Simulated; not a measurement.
# Li2CF2: a trial structure relaxed

The task: take a trial cell of Li2CF2 to zero force and stress.

Method: DFT PBE, scalar-relativistic, plane waves, PAW.

2 further runs of the same task are left out: 1 that didn't finish, 1 set aside as unsound or not needed.

## 1. Starting point

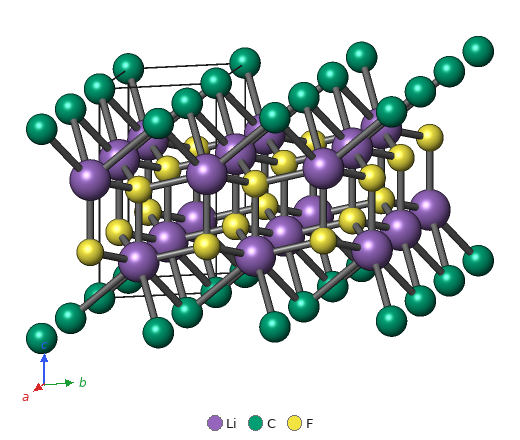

The starting structure, seen slightly off an axis (lithium purple, carbon teal, fluorine yellow). 3×3×1 cells are drawn. Atoms on the faces are drawn again on the opposite ones.

Structure file:

```xyz
5
Lattice="3.2224 0.0000 0.0000 -1.6112 2.7907 0.0000 0.0000 0.0000 5.6333" Properties=species:S:1:pos:R:3 pbc="T T T"
Li    0.0000    1.8605    1.5998
Li    1.6112    0.9302    4.0335
C     0.0000    0.0000    0.0000
F     0.0000    1.8605    3.5439
F     1.6112    0.9302    2.0894
```

The cell is invented: species swapped into a database cell of Tm2SO2 (P-3m1, No. 164), with Li on the Tm sites, C on the S sites and F on the O sites. Its size is a rough estimate.

## 2. A first look at the guess

Input file input.yaml:

```yaml
crystal:
  lattice:
    - [3.22242138, 0.0, 0.0]
    - [-1.61121069, 2.79069878, 0.0]
    - [0.0, 0.0, 5.63330054]
  atoms:
    - { symbol: Li, position: [0.33333333, 0.66666667, 0.28399524] }
    - { symbol: Li, position: [0.66666667, 0.33333333, 0.71600476] }
    - { symbol: C, position: [0.0, 0.0, 0.0] }
    - { symbol: F, position: [0.33333333, 0.66666667, 0.62909341] }
    - { symbol: F, position: [0.66666667, 0.33333333, 0.37090659] }
basis:
  ecutwfc: 420
kpoints:
  mp_grid: { grid: [6, 6, 4] }
hamiltonian:
  xc: pbe
scf:
  occupations: { method: gaussian, width: 0.1 }
  lower_state_search: "off"
output:
  forces: true
  stress: true
  eigenvalues: true
```

Started as:

```sh
dft run input.yaml --threads 1 --pin off --max-ram 2048MiB --backend cpu --events-out ev --progress --plain --runs-dir out
```

What it wrote, shortened:

```text
Warning: RAYON_NUM_THREADS=1 ignored (pool sized by the plan → 1); use --threads N
[...]
Pseudopotentials: kind: paw
Pseudopotential: Li, paw, valence charge 3, recommended cutoff 420 eV (normal), Li.paw
Pseudopotential: C, paw, valence charge 4, recommended cutoff 420 eV (normal), C.paw
Pseudopotential: F, paw, valence charge 7, recommended cutoff 420 eV (normal), F.paw
Functional definition: PBE
[...]
Crystal: 5 atoms, lattice volume = 50.659 Å³
Basis set: ecut = 420 eV, 991 PW (Γ), exchange–correlation on 48×48×80 points (8 copies of the dense FFT grid, shifted against one another)
Bands: 17, of which v1, the nominal top of the filled ones, is band 12 counted from 1 (11 counted from 0)
Symmetry: 12 space group operations
[...]
Fermi energy:    2.316094 eV
[...]
--- Forces (eV/Å), atoms counted from 1 ---
  atom   1  Li     0.00000000     0.00000000     0.91427522
  atom   2  Li     0.00000000    -0.00000000    -0.91427522
  atom   3  C      0.00000000     0.00000000     0.00000000
  atom   4  F      0.00000000    -0.00000000     2.04157856
  atom   5  F     -0.00000000     0.00000000    -2.04157856
[...]
--- Stress (GPa, compression-positive) ---
       -2.160972       0.000000       0.000000
       -0.000000      -2.160972       0.000000
        0.000000       0.000000       8.185880
  P = ⅓ Tr σ = 1.2880 GPa (12.880 kbar)
--- Band table (eV; the first three rows and the last of 24) ---
  k-point 0: bands = ["-40.7549", "-40.7348", "-19.7629", "-18.6625", "-7.5588", "-1.1618", "-0.8529", "-0.8529", "-0.6857", "0.1176", "0.1176", "2.4429", "3.7155", "3.7155", "10.9328", "12.2956", "15.9528"]
[...]
```

Run time: 2.2 s. Hardware: 1 thread of Arm Neoverse N1, shared host; peak memory 0.29 GiB.

The probe gives pressure 1.3 GPa, largest force 2.04 eV/Å, gap on this mesh none (metal). A guess like this is first relaxed loosely on the coarse mesh.

## 3. Spin check on a coarse mesh

input.yaml: that of step 2 with these lines changed.

```diff
@@ -8,5 +8,5 @@
     - { symbol: Li, position: [0.66666667, 0.33333333, 0.71600476] }
-    - { symbol: C, position: [0.0, 0.0, 0.0] }
-    - { symbol: F, position: [0.33333333, 0.66666667, 0.62909341] }
-    - { symbol: F, position: [0.66666667, 0.33333333, 0.37090659] }
+    - { symbol: C, position: [0.0, 0.0, 0.0], spin: 1.0 }
+    - { symbol: F, position: [0.33333333, 0.66666667, 0.62909341], spin: 1.0 }
+    - { symbol: F, position: [0.66666667, 0.33333333, 0.37090659], spin: 1.0 }
 basis:
@@ -24 +24,4 @@
   eigenvalues: true
+  populations: true
+magnetization:
+  spin_polarized: true
```

Started as:

```sh
dft run input.yaml --threads 1 --pin off --max-ram 2048MiB --backend cpu --events-out ev --progress --plain --runs-dir out
```

What it wrote, shortened:

```text
[...]
SCF converged after 18 iterations
Magnetization: 0.6918 μB (12.3459 up, 11.6541 down)
Absolute magnetization: 0.7077 μB (∫|ρ↑−ρ↓|, with the PAW one-centre terms)
Spin contamination: 0.0182 ħ² per cell (⟨S²⟩ above its minimum at these occupations)
[...]
  k-point 0 ↑: bands = ["-40.7475", "-40.7275", "-19.7141", "-18.6157", "-7.9595", "-1.1635", "-0.8367", "-0.7899", "-0.7899", "0.1785", "0.1785", "2.0167", "3.3839", "3.3839", "10.9248", "12.0524", "15.7235", "16.5394", "16.5394"]
[...]
--- Löwdin populations: 5 sites ---
  site symbol       q [e]    m [muB]
     0     Li      2.2492     0.0020
     1     Li      2.2492     0.0020
     2      C      4.1795     0.6661
     3      F      7.6075     0.0109
     4      F      7.6075     0.0109
  spilling = 0.004464 (of n_electrons = 24.000000)
```

Wall time 7.9 s (1 thread of Arm Neoverse N1, shared host); peak memory 0.31 GiB.

Per atom:

```tsv
atom	moment in the atom's sphere (μB)	Löwdin electrons
Li1	0.00	2.25
Li2	0.00	2.25
C3	0.51	4.18
F4	0.01	7.61
F5	0.01	7.61
```

The same cell is solved with trial moments on C and F. The largest site moment that stays is 0.51 μB and the cell's total 0.69 μB. The workflow keeps spin only above 0.25 μB on a site, so spin is kept from here on.

[end of part 1 of 3]
